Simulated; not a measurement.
**CaMg3: bands on a dense mesh**

Aim: solve CaMg3 self-consistently, get levels and band slopes on a dense mesh, and map the Fermi surface or, if there is a gap, the valleys at its edges.

Method: DFT PBEsol, scalar-relativistic, plane waves, PAW; levels and slopes on a dense k mesh at the converged density.

### 1 The system as given

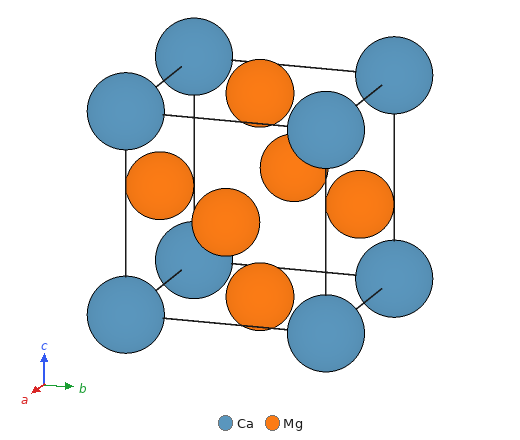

Start, viewed slightly off an axis; calcium blue, magnesium orange. Atoms on the faces are drawn again on the opposite ones.

Coordinates:

```cif
data_structure
_symmetry_space_group_name_H-M 'Pm-3m'
_symmetry_Int_Tables_number 221
_cell_length_a 4.7539
_cell_length_b 4.7539
_cell_length_c 4.7539
_cell_angle_alpha 90.000
_cell_angle_beta 90.000
_cell_angle_gamma 90.000
_cell_volume 107.44
loop_
_atom_site_label
_atom_site_type_symbol
_atom_site_symmetry_multiplicity
_atom_site_Wyckoff_symbol
_atom_site_fract_x
_atom_site_fract_y
_atom_site_fract_z
_atom_site_occupancy
Ca1 Ca 1 a 0.00000 0.00000 0.00000 1
Mg1 Mg 3 c 0.50000 0.50000 0.00000 1
```

The structure comes from the Materials Project (structure only) and is not relaxed.

### 2 The run

input.yaml

```yaml
crystal:
  lattice:
    - [4.75394743, 0.0, 0.0]
    - [0.0, 4.75394743, 0.0]
    - [0.0, 0.0, 4.75394743]
  atoms:
    - { symbol: Ca, position: [0.0, 0.0, 0.0] }
    - { symbol: Mg, position: [0.5, 0.5, 0.0] }
    - { symbol: Mg, position: [0.5, 0.0, 0.5] }
    - { symbol: Mg, position: [0.0, 0.5, 0.5] }
basis:
  ecutwfc: 420
kpoints:
  mp_grid: { grid: [8, 8, 8] }
hamiltonian:
  xc: pbesol
scf:
  occupations: { method: gaussian, width: 0.05 }
output:
  forces: true
  eigenvalues: true
  eigenstates:
    nscf_kmesh: { grid: [26, 26, 26] }
    top_band: c6
    de_dk: true
    localisation: true
  stress: true
checkpoint:
  write: ck
  compress: false
  write_wavefunctions: false
  write_every: 100000
```

Command:

```console
$ dft run input.yaml --threads 1 --pin off --max-ram 3072MiB --backend cpu --events-out ev --progress --plain --runs-dir out
```

The program printed, cut to the lines that bear on the results:

```text
Warning: RAYON_NUM_THREADS=1 ignored (pool sized by the plan → 1); use --threads N
[...]
Pseudopotentials: kind: paw
Pseudopotential: Ca, paw, valence charge 10, recommended cutoff 420 eV (normal), Ca.paw
Pseudopotential: Mg, paw, valence charge 10, recommended cutoff 420 eV (normal), Mg.paw
Functional definition: PBEsol
[...]
Crystal: 4 atoms, lattice volume = 107.439 Å³
Basis set: ecut = 420 eV, 2103 PW (Γ), exchange–correlation on 64×64×64 points (8 copies of the dense FFT grid, shifted against one another)
Bands: 24, of which v1, the nominal top of the filled ones, is band 20 counted from 1 (19 counted from 0)
Symmetry: 48 space group operations
Space group: Pm-3m (ITA 221), of the structure as read, at distance tolerance 4.8e-5 Å
k-points: 35 of 512
[...]
SCF iter   1: F=—  HF=-7530.040436 eV  |F-HF|=—  |Δ(HF+E_count)|=         —  Δρ=2.19e-3  dr2=5.89e-3  ethr=1.77e-3  ⟨swp⟩=7.0  Hψ=4381  notcnv=0
[...]
SCF iter   9: F=-7530.037823 eV  HF=-7530.037823 eV  |F-HF|=3.64e-12  |Δ(HF+E_count)|=  5.73e-11  Δρ=4.54e-8  dr2=3.13e-12  ethr=1.00e-12  ⟨swp⟩=5.5  Hψ=3854  notcnv=0
[...]
NSCF: frozen V_eff on 560 k-points
SCF converged after 9 iterations
Free energy (F): -7530.037823 eV
[...]
E sigma→0 (E₀):  -7530.036934 eV
Entropy (-TS):   -0.001777 eV (-0.444 meV/atom)
Fermi energy:    5.401445 eV
[...]
--- Forces (eV/Å), atoms counted from 1 ---
  atom   1  Ca    -0.00000000     0.00000000    -0.00000000
  atom   2  Mg     0.00000000    -0.00000000    -0.00000000
  atom   3  Mg     0.00000000    -0.00000000     0.00000000
  atom   4  Mg     0.00000000    -0.00000000     0.00000000
[...]
--- Stress (GPa, compression-positive) ---
       -0.513459      -0.000000       0.000000
       -0.000000      -0.513459       0.000000
        0.000000       0.000000      -0.513459
  P = ⅓ Tr σ = -0.5135 GPa (-5.135 kbar)
--- Band table (eV; the first three rows and the last of 35) ---
  k-point 0: bands = ["-70.1885", "-70.1872", "-70.1872", "-37.1362", "-37.1362", "-37.1362", "-37.1295", "-37.1295", "-37.1295", "-37.1244", "-37.1244", "-37.1244", "-35.6667", "-16.7808", "-16.7808", "-16.7808", "-0.5271", "5.0701", "5.0701", "5.7221", "5.7221", "5.7221", "7.5379", "8.0561"]
[...]
--- Fermi surface from the table of eigenstates, both spin states counted (twice the sheets' area in a run without spin) ---
  How far the three rows differ hints at the mesh's error and does not bound it.
  reading                E - E_F (eV)   area (Å⁻²)  resistivity times mean free path along x, y, z (Ω·m²), under one mean free path over the surface
  by tetrahedra               -0.0099       29.757  1.0274e-15  1.0274e-15  1.0274e-15
  by the states' slopes       -0.0103       29.575  1.0337e-15  1.0337e-15  1.0337e-15
  on every second point       -0.0065       28.268  1.0815e-15  1.0815e-15  1.0815e-15
```

Run time: 29 s. Hardware: 1 thread of Intel Xeon 6975P-C (Granite Rapids), shared host; peak memory 0.92 GiB.

### 3 What the table of eigenstates holds

Levels at named points, in eV from the Fermi level, on the 26×26×26 mesh:

```tsv
band	Γ	R	M	X	lowest	highest
18	-0.32	-1.76	-2.61	-4.04	-4.04	-0.32
19	-0.32	-1.76	-2.61	0.46	-2.61	0.46
20	0.33	-1.40	-2.01	0.52	-2.01	0.52
21	0.33	-0.82	1.33	0.52	-0.94	1.36
22	0.33	-0.82	1.33	2.25	-0.82	2.26
23	2.15	-0.82	2.84	2.25	-0.82	2.84
```

### 4 The Fermi surface

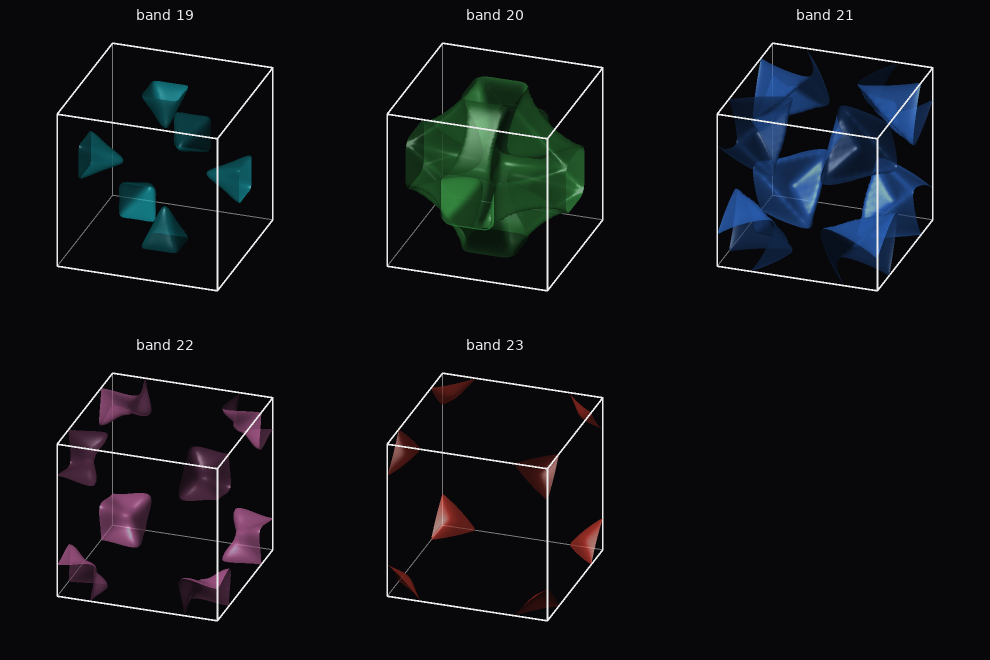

The Fermi surface. Each panel holds one band.

Band 19: three hole pockets centred at X (each 1.0 % of the zone).
Band 20: a sheet that is open in all directions, neither an electron nor a hole pocket (the band is filled at R and M and empty at Γ and X); mean Fermi speed 7.4 × 10⁵ m/s.
Band 21: one electron pocket centred at R (22 % of the zone); weight Mg (73 %) and Ca (27 %).
Band 22: one electron pocket centred at R (7.2 % of the zone); mean Fermi speed 7.3 × 10⁵ m/s; weight Mg (70 %) and Ca (30 %).
Band 23: one electron pocket centred at R (2.1 % of the zone); mean Fermi speed 9.8 × 10⁵ m/s; weight Mg (79 %) and Ca (21 %).

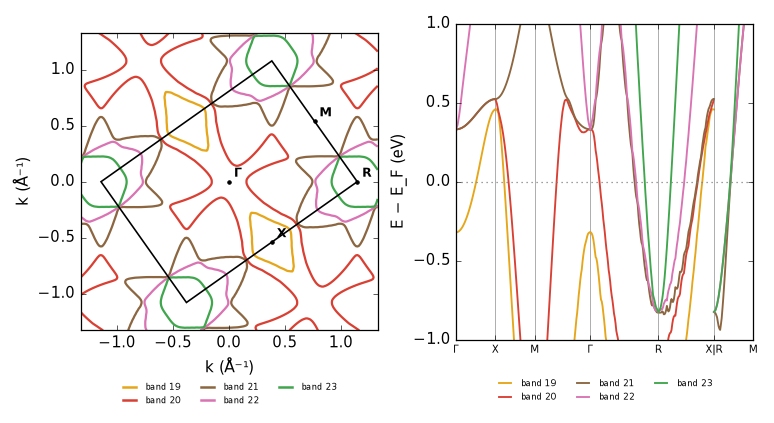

CaMg3 (space group Pm-3m, No. 221): cut through the Fermi surface in the plane through Γ, R and M, and the bands that cross the Fermi level.

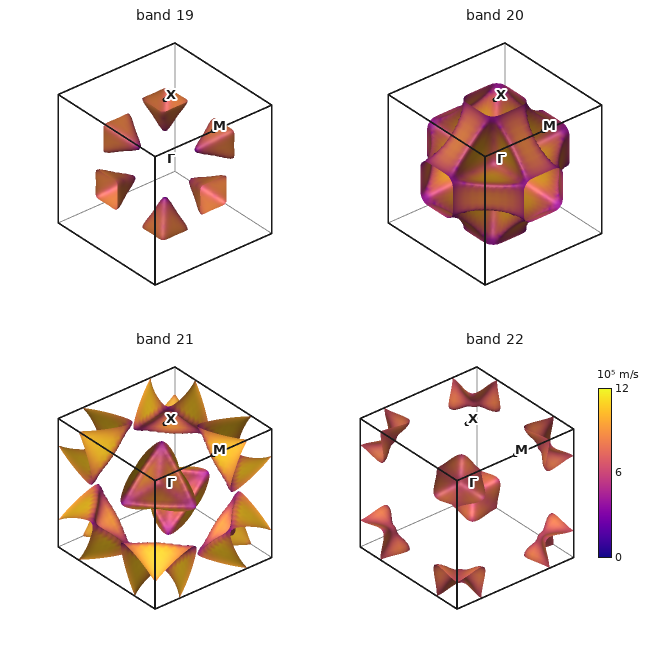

Fermi surface of CaMg3 (space group Pm-3m, No. 221) (the four largest of five bands' sheets), coloured by the Fermi speed.

**Give the range and mean of the Fermi speed for each band.**

Band 19: 6.2 to 8.8 × 10⁵ m/s over most of the sheet, 7.5 × 10⁵ m/s on average over states. Band 20: 5.0 to 10 × 10⁵ m/s over most of the sheet, 7.4 × 10⁵ m/s on average over states. Band 21: 5.6 to 11 × 10⁵ m/s over most of the sheet, 8.3 × 10⁵ m/s on average over states. Band 22: 6.4 to 8.2 × 10⁵ m/s over most of the sheet, 7.3 × 10⁵ m/s on average over states.

**Which of these bands adds most to the density of states at the Fermi level?**

Band 20, with 1.1 of 2.5 states/eV per cell.

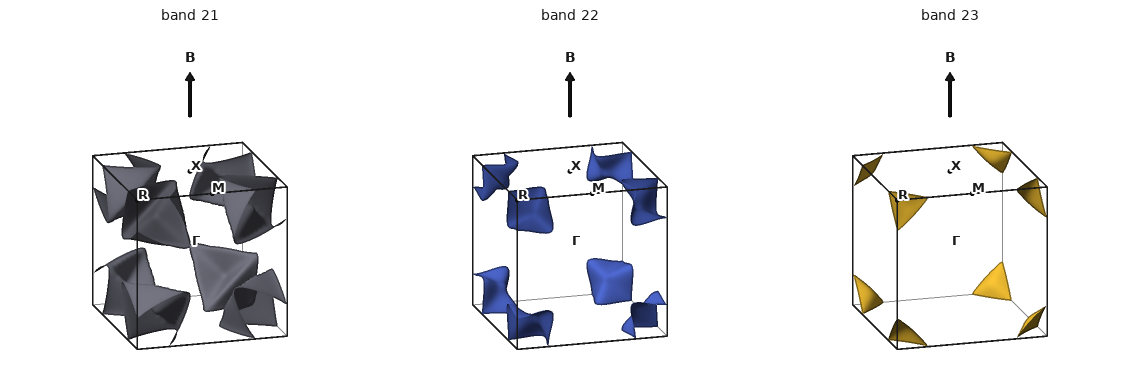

The bands of CaMg3 (space group Pm-3m, No. 221) that hold single closed pockets at the Fermi level; the arrow B points along ⟨100⟩. Each panel holds one band. The brighter face of a sheet looks towards empty states. Conventional cell: a = 4.75 Å, b = 4.75 Å, c = 4.75 Å, α = 90.00°, β = 90.00°, γ = 90.00°.

**Estimate the largest cross-section of each single closed pocket normal to ⟨100⟩, and the quantum-oscillation frequency for a field along ⟨100⟩.**

The electron pocket of band 21 at R: about 0.69 Å⁻², so F = ħA/2πe ≈ 7.2 kT; it holds 0.45 electrons per cell. The electron pocket of band 22 at R: about 0.35 Å⁻², so F = ħA/2πe ≈ 3.6 kT; it holds 0.14 electrons per cell. The electron pocket of band 23 at R: about 0.17 Å⁻², so F = ħA/2πe ≈ 1.7 kT; it holds 0.042 electrons per cell.

In a rigid-band picture, lowering the level by 0.25 eV removes 0.62 electrons a cell and raising it adds 0.66; the density of states goes from 2.4 through 2.5 to 2.7 states/eV.

### 5 Results

| quantity | value |
| --- | --- |
| bands with resolved sheets at the Fermi level | 5 |
| density of states at the Fermi level | 2.5 states/eV per cell |
| intraband plasma frequencies, principal values in rising order | 6.0, 6.0 and 6.0 eV |

What this shows: Five bands cross the Fermi level with sheets large enough to resolve; this is a three-dimensional metal. Band 20 adds most to the density of states (1.1 states/eV), with a mean Fermi speed of 7.4 × 10⁵ m/s. Necks and pockets thinner than about two mesh steps aren't resolved.
